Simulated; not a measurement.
# Nb_Ga (+1) in a 54-atom cell of GaN (F-43m), part 2 of 2

One charge state (+1) of a substitutional impurity in GaN (F-43m), run in a cell of 54 host atoms with 1 Ga taken out and 1 Nb put in.

Plane-wave PAW DFT, r2SCAN; relaxation and single points of a defect supercell at fixed charge in a uniform background.

So far: Starting point; Relaxation, r2SCAN.

## (3) Single point

Level of this step: plane-wave PAW DFT, r2SCAN; single point of a charged defect supercell on the structure relaxed with r2SCAN; PAW set soft_1.

This run also reports how far each state near the gap is spread, and the spin density at the nuclei.

File qp1_M1.point/input.yaml:

```yaml
crystal:
  checkpoint: "../qp1_M1.relax.run"
  host: checkpoint
total_charge: 1
basis:
  ecutwfc: 500
  xc_grid: 2
hamiltonian:
  xc: r2scan
  pseudopotentials: { kind: paw, paw: { folder: soft_1 } }
kpoints:
  mp_grid: { grid: [2, 2, 2], shift: [0.5, 0.5, 0.5] }
magnetization:
  spin_polarized: true
  initial_magnetization: 1
  spin_locking: { lock_magnetization: hard }
scf:
  occupations: { method: fixed }
  max_iter: 80
output:
  forces: true
  eigenvalues: true
  charged_corrections:
    epsilon: 6.0
    static_epsilon: 10.56
    defect_position: [0.333333, 0.666667, 0.666667]
  eigenstates: { localisation: true }
  populations: true
  efg: {}
  band_densities: [{ bands: [v1, v1] }, { bands: [c1, c1] }]
  write_density: true
  write_potential: true
  volumetric_format: npy
checkpoint:
  read: "../qp1_M1.relax.run"
  write: "../qp1_M1.point.run"
  compress: false
  write_wavefunctions: false
  write_every: 100000
```

Launch:

```
$ dft run input.yaml --threads 4 --pin off --max-ram 15073MiB --backend cpu --events-out ev --progress --plain --runs-dir out
```

Numbers of over 12 decimals in the logs are rounded to 6 here.

Output:

```text
[...]
crystal.checkpoint: the structure is that of <dir>, a `relax` run, at its step 7: its result, under r2scan at a charge of 1 e; 54 atoms read, 1 with a starting moment; crystal.structure_sha256 for this input is
Nb: output.efg is read without spin–orbit coupling, which moves field gradients at and beside such atoms by some per cent and up to a factor of two; PAW files take it under magnetization.noncollinear and magnetization.spin_orbit
[...]
Crystal: 54 atoms, lattice volume = 614.353 Å³
Basis set: ecut = 500 eV, 15593 PW (Γ), exchange–correlation on 144×144×144 points (8 copies of the dense FFT grid, shifted against one another)
Bands: 297, of which v1, the nominal top of the filled ones, is band 243 counted from 1 (242 counted from 0)
Symmetry: 1 space group operations
[...]
k-points: 4 of 8 (time reversal used)
[...]
Stability of the state it starts from, as read at its close in the collinear treatment: not read, because the mixer in use, unlike msr1, does not test its closes by its own steps (another_mixer); its run was given moments
Starting moments: Σ|m| = 1 μB on 1 of 54 sites; this step starts from the density that it was given
[...]
SCF iter   1: F=—  HF=-113545.895418 eV  |F-HF|=—  |Δ(HF+E_count)|=         —  Δρ=7.14e-7 (↑7.14e-7 ↓6.34e-7)  dr2=7.55e-9  dr2_τ=7.41e-11  dr2_m=1.71e-10  M=1.000 μB ∫|m|=1.132 μB  β_m=1.20  ethr=4.92e-12  ⟨swp⟩=3.4  Hψ=5869  notcnv=0
[...]
SCF iter   2: F=-113545.895418 eV  HF=-113545.895418 eV  |F-HF|=2.68e-9  |Δ(HF+E_count)|=   3.41e-9  Δρ=6.18e-7 (↑6.18e-7 ↓5.06e-7)  dr2=5.85e-9  dr2_τ=4.19e-11  dr2_m=9.69e-11  M=1.000 μB ∫|m|=1.132 μB  ethr=1.56e-12  ⟨swp⟩=5.2  Hψ=10170  notcnv=0
SCF 1 converged in 2 iterations: F = -113545.895418 eV  dr2 = 5.85e-9
[...]
this state was not tested for a lower state beside it, because the mixer in use, unlike msr1, does not test its closes by its own steps (another_mixer; see scf.mixing.algorithm and scf.lower_state_search)
SCF converged after 2 iterations
Magnetization: 1.0000 μB (243.0000 up, 242.0000 down)
Absolute magnetization: 1.1313 μB (∫|ρ↑−ρ↓|, with the PAW one-centre terms)
[...]
Per-site moments (μB) at R_I (Å): [(3.7192848892399356e-7, 0.802312), (-1.0873614667012466e-5, 0.800876), (4.086635825699487e-6, 0.802152), [... 51 left out ...]
Free energy (F): -113545.895418 eV
[...]
Internal energy: -113545.895418 eV  (E = F + TS)
E sigma→0 (E₀):  -113545.895418 eV
Fermi energy:    12.209374 (↑ 12.209374, ↓ 9.560157) eV
[...]
--- Forces (eV/Å), atoms counted from 1 ---
  atom   1  Ga    -0.00007013    -0.00077980    -0.00269801
  atom   2  N     -0.00204890    -0.00140190    -0.00020974
  [... 10 atoms left out ...]
  atom  13  Ga     0.00321849    -0.00352454     0.00167359
  [... 3 atoms left out ...]
  atom  17  Ga    -0.00824374    -0.00572164    -0.00350385
  atom  18  N     -0.00024656     0.00595561    -0.00361625
  [... 4 atoms left out ...]
  atom  23  Ga    -0.00124790     0.00538496    -0.00705075
  [... 5 atoms left out ...]
  atom  29  Ga    -0.00496724     0.00496988    -0.00299533
  atom  30  N      0.00195278    -0.00763801    -0.00549860
  [... 3 atoms left out ...]
  atom  34  N      0.00649162     0.00309860     0.00764577
  atom  35  Nb    -0.00992158     0.00011472    -0.01617870
  atom  36  N      0.00817697     0.00318296     0.01971419
  [... 14 atoms left out ...]
  atom  51  Ga    -0.00438777     0.00659368     0.00377835
  [... 3 atoms left out ...]
  max |Σ_I F_I| component: 3.81e-3 eV/Å
--- PAW observables at the nuclei: V_zz in 10²¹ V/m², potentials from the cell's mean, atoms counted from 1 ---
  [... 24 lines on atoms farther from the defect left out ...]
  atom  13  Ga V_zz =    +3.896182   η = 0.2223   by run symmetry: allowed
            electrostatic potential = -4135.375986 V   contact ρ = 191344.825676 e/Å³   contact ρ_s (e/Å³): all electrons +0.009614, valence +0.009579
  [... 6 lines on atoms farther from the defect left out ...]
  atom  17  Ga V_zz =    +2.782102   η = 0.4832   by run symmetry: allowed
[...]
atom  18  N  V_zz =    -2.470451   η = 0.4207   by run symmetry: allowed
[...]
atom  23  Ga V_zz =    +4.012636   η = 0.2080   by run symmetry: allowed
[...]
atom  29  Ga V_zz =    +3.852121   η = 0.1970   by run symmetry: allowed
[...]
atom  30  N  V_zz =    -2.438596   η = 0.4556   by run symmetry: allowed
[...]
atom  34  N  V_zz =    -2.481284   η = 0.4161   by run symmetry: allowed
[...]
atom  35  Nb V_zz =   +11.018098   η = 0.2610   by run symmetry: allowed
[...]
atom  36  N  V_zz =    -2.475570   η = 0.4276   by run symmetry: allowed
[...]
atom  51  Ga V_zz =    +3.873325   η = 0.2344   by run symmetry: allowed
[...]
--- Charged-cell corrections in eV (Makov–Payne, q = +1.000 e, ε = 6.000 of the electrons, 10.560 with the ions) ---
[...]
E_corr1          = +0.407697  (monopole, q²α_M/2εL)
  F Makov-Payne    = n/a  (the rows are of the electrons' constant alone; dft place-levels tells what screens the charge)
[...]
--- Band table (eV; the first three rows and the last of 8) ---
[...]
[... further k-points left out ...]
--- Löwdin populations: 54 sites ---
  site symbol       q [e]    m [muB]
     0     Ga     12.1507     0.0000
     1      N      5.7970     0.0000
  [... 10 atoms left out ...]
    12     Ga     12.1623     0.0019
  [... 3 atoms left out ...]
    16     Ga     12.1702     0.0120
    17      N      5.7332    -0.0031
  [... 4 atoms left out ...]
    22     Ga     12.1623     0.0019
  [... 5 atoms left out ...]
    28     Ga     12.1618     0.0021
    29      N      5.7335    -0.0025
  [... 3 atoms left out ...]
    33      N      5.7330    -0.0035
    34     Nb     11.8049     0.8688
    35      N      5.7324    -0.0043
  [... 14 atoms left out ...]
    50     Ga     12.1623     0.0019
  [... 3 atoms left out ...]
  spilling = 0.001686 (of n_electrons = 485.000000)
--- Band densities, each state counted as filled ---
  window                                       electrons  max residual (eV)  cut levels
  bands: [v1, v1]                    1.000000 + 1.000000             2.7e-5           0
  bands: [c1, c1]                    1.000000 + 1.000000             2.8e-5           0
```

Elapsed: 1.9 min, on 4 threads of Arm Neoverse V2, shared host; peak memory 4.8 GiB.

States next to the filling edge at the first k-point, on the run's own zero (eigenstates.tsv). The participation number counts the atoms that a state is spread over, of 54; bands count from 0.

| spin | band | energy (eV) | occupation | participation | largest share on | share |
| --- | --- | --- | --- | --- | --- | --- |
| down | 236 | 8.899 | 1.00 | 30.8 | N48 | 0.05 |
| down | 237 | 8.913 | 1.00 | 31.5 | N38 | 0.07 |
| down | 238 | 9.104 | 1.00 | 34.7 | N24 | 0.04 |
| down | 239 | 9.109 | 1.00 | 34.8 | N32 | 0.04 |
| down | 240 | 9.558 | 1.00 | 29.9 | N44 | 0.05 |
| down | 241 | 9.560 | 1.00 | 30.2 | N2 | 0.05 |
| down | 242 | 12.541 | 0.00 | 53.1 | N8 | 0.02 |
| down | 243 | 13.009 | 0.00 | 3.0 | Nb35 | 0.57 |
| down | 244 | 13.662 | 0.00 | 4.0 | Nb35 | 0.49 |
| down | 245 | 13.746 | 0.00 | 11.7 | Nb35 | 0.25 |
| down | 246 | 13.954 | 0.00 | 10.4 | Nb35 | 0.27 |
| up | 237 | 8.910 | 1.00 | 31.2 | N38 | 0.07 |
| up | 238 | 9.098 | 1.00 | 34.7 | N32 | 0.04 |
| up | 239 | 9.101 | 1.00 | 34.7 | N24 | 0.04 |
| up | 240 | 9.554 | 1.00 | 30.0 | N2 | 0.05 |
| up | 241 | 9.556 | 1.00 | 29.9 | N44 | 0.05 |
| up | 242 | 12.030 | 1.00 | 2.7 | Nb35 | 0.59 |
| up | 243 | 12.511 | 0.00 | 26.3 | Nb35 | 0.15 |
| up | 244 | 12.567 | 0.00 | 4.6 | Nb35 | 0.45 |
| up | 245 | 13.636 | 0.00 | 9.7 | Nb35 | 0.29 |
| up | 246 | 13.835 | 0.00 | 8.8 | Nb35 | 0.30 |
| up | 247 | 13.871 | 0.00 | 9.5 | Nb35 | 0.29 |

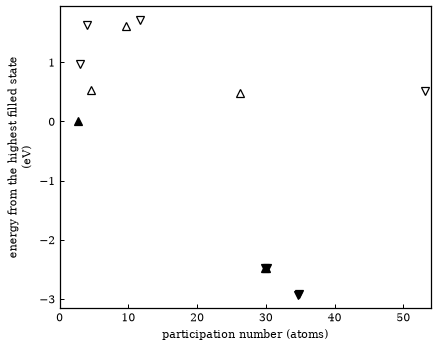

States next to the filling edge at the first k-point: energy against spread. Filled marks are occupied, open marks empty; triangles up and down are the spins.

Under r2SCAN at the first k-point of a 2×2×2 shifted mesh, the highest filled state is spin up, spread over 3 of 54 atoms, and the lowest empty one, 0.48 eV above it, is spin up, spread over 26 of 54 atoms.

Löwdin populations of the atoms near the centre, and their excess over far atoms of the same element, which can also hold differences between inequivalent host sites (the log counts sites from 0):

| atom | distance from the centre (Å) | electrons | excess |
| --- | --- | --- | --- |
| Nb35 | 0.01 | 11.805 | - |
| N18 | 2.00 | 5.733 | -0.063 |
| N34 | 2.01 | 5.733 | -0.063 |
| N30 | 2.01 | 5.733 | -0.063 |
| N36 | 2.01 | 5.732 | -0.064 |
| Ga13 | 3.21 | 12.162 | 0.013 |
| Ga29 | 3.21 | 12.162 | 0.012 |
| Ga23 | 3.21 | 12.162 | 0.013 |

The largest moments in the atoms' spheres: Nb35 0.43, N42 0.00, N32 0.00, Ga33 0.00, Ga47 0.00, Ga31 0.00 μB.

Isotropic hyperfine couplings from the contact spin densities (Fermi contact term with core polarisation, no dipolar part), the largest:

| atom | isotope | distance from the centre (Å) | contact spin density (e/Å³) | A (MHz) |
| --- | --- | --- | --- | --- |
| Nb35 | 93Nb | 0.01 | -1.80 | -292.7 |
| Ga33 | 69Ga | 3.23 | 0.820 | 130.7 |
| Ga31 | 69Ga | 3.23 | 0.811 | 129.2 |
| Ga47 | 69Ga | 3.23 | 0.810 | 129.2 |
| Ga5 | 69Ga | 3.22 | 0.800 | 127.5 |
| Ga25 | 69Ga | 3.23 | 0.678 | 108.1 |
| Ga17 | 69Ga | 3.22 | 0.677 | 107.9 |
| Ga53 | 69Ga | 3.23 | 0.670 | 106.8 |
| Ga21 | 69Ga | 3.22 | 0.666 | 106.2 |
| N32 | 14N | 4.90 | 0.0809 | 3.9 |

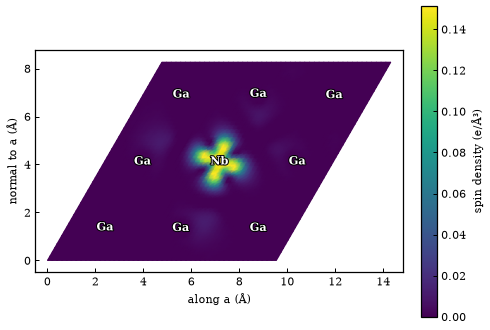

Spin density in the ac plane at fractional y = 0.667, through the centre, with atoms of Ga and Nb within 0.45 Å of it.

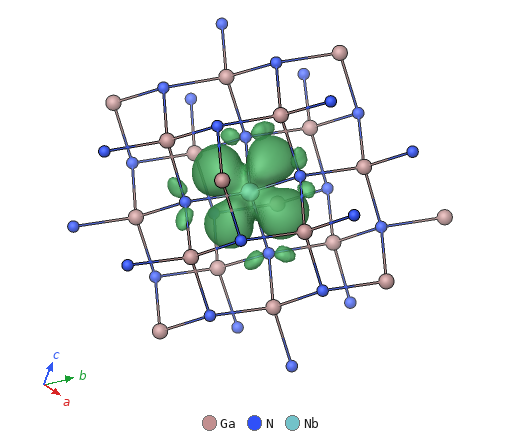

Surface of spin density = 0.017 e/Å³, which holds about 70 % of the integral of its size. Atoms within 5.5 Å of the centre are drawn.

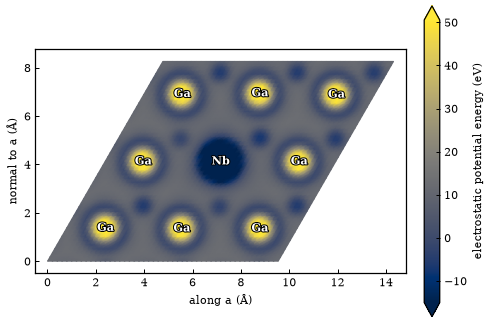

Electrostatic potential energy in the ac plane at fractional y = 0.667, through the centre, with atoms of Ga and Nb within 0.45 Å of it. With pseudopotentials it is smooth inside the atoms' cores, unlike the true potential.

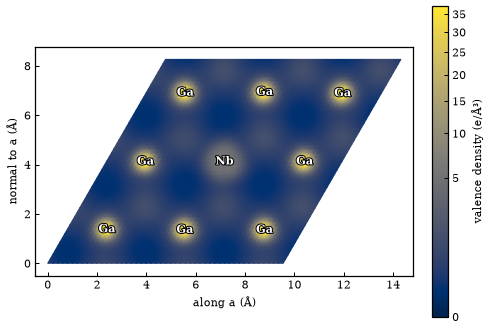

Valence density in the ac plane at fractional y = 0.667, through the centre, with atoms of Ga and Nb within 0.45 Å of it. It is the smooth field of the valence electrons, not physical close to the nuclei. The colour scale is stretched toward low values.

From the caveats of place-levels on the r2SCAN run of this state at a 2×2×2 shifted mesh, each cut to its opening words:

- charge +1 (1 μB): its alignment with the host at atomic sites is doubtful: the mean over the far sites moves by -0.0626 eV from their farther parts to their nearer, more than [...]
- charge +1 (1 μB): flagged: stability check not made

## (4) Summary of results

* charge: +1
* total moment: 1.00 μB, locked in the input
* energy gained in the first finished relaxation of this state as set up: 1.91 eV, from the randomly displaced start
* largest displacement from the ideal sites: 0.07 Å
* neighbours of Nb35: N 2.00, N 2.01, N 2.01, N 2.01, Ga 3.21, Ga 3.21, Ga 3.21, Ga 3.21, Ga 3.22, Ga 3.22, Ga 3.22, Ga 3.23, Ga 3.23, Ga 3.23 Å
* correction by place-levels, image charge and alignment (r2SCAN): 0.46 eV
* move of Nb35 off its site: 0.01 Å
* highest filled state at the first k-point: spin up, spread over 3 of 54 atoms
* lowest empty state at the first k-point: 0.48 eV above it, spin up, spread over 26 of 54 atoms
* largest contact hyperfine coupling: -293 MHz (93Nb, Nb35)

**Reading.** At charge +1 the cell relaxes by 1.91 eV from its start (a figure that depends in part on that start) in its first finished relaxation; after the last one (r2SCAN) atoms stand up to 0.07 Å from the ideal sites; at the first k-point the highest filled state is spread over 3 of 54 atoms and the lowest empty one lies 0.48 eV above it. place-levels (r2SCAN) holds charge +1 at 1 μB, and puts (+2/+1) at 1.91 eV and (+1/0) at 2.17 eV (with band filling) above the valence top, with a gap of 2.17 eV. The energy fell by 1.911 eV from the randomly displaced start; against the sites as typed, N36 ends farthest off, by 0.07 Å, once the mean shift is taken out. Against a neutral run at the same places, place-levels reads the difference in charge as narrow (1.06 Å where it is widest against the cell, wide from 1.35 Å); the carrier so read can be that of either run. Keep in mind: r2SCAN makes the gap too small and tends to spread out bound carriers.

[Logs are printed without paths, hosts, clocks, repeated set-up lines and the standing remarks that a program may print on its own settings, such as how far it seeks lower states.]

[Hosts, paths, dates, database ids (printed as entryN), source tags and the programs' standing remarks are cut or masked in the printed files.]

[A defect's name tells the site on which it was built; relaxed atoms can leave that site.]

[For some hosts the program warned that the k-mesh of the response run may be too coarse for force constants and the static dielectric constant; such warnings are not shown here.]
